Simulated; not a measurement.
# Au: Eliashberg function

Gold (Au, space group Fm3̄m, No. 225); a = 4.155 Å. Computed with PBE: phonons by linear response on 6 × 6 × 6 wavevectors.

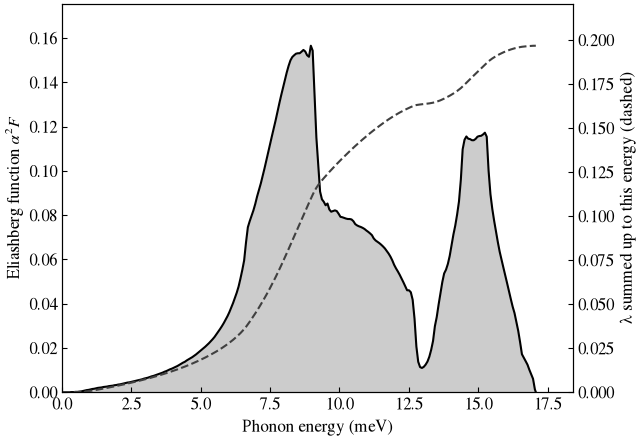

α²F counts the phonons at each energy, weighted by how strongly they scatter electrons at the Fermi level; λ is twice the integral of α²F(ω)/ω. The dashed line ends at λ = 0.20. Phonons under 8.6 meV supply half of it. The logarithmic mean of the phonon energies, weighted by the coupling, is 8.4 meV.

Spin–orbit coupling is left out; with Au in the crystal it can change these values noticeably.

Run time: 3.1 min on 16 threads of Arm Neoverse V1, shared host (DFPT phonons and electron-phonon coupling, PBE, Au, 1 atom, k-mesh 12×12×12, cutoff 870.8 eV, q-mesh 6×6×6).
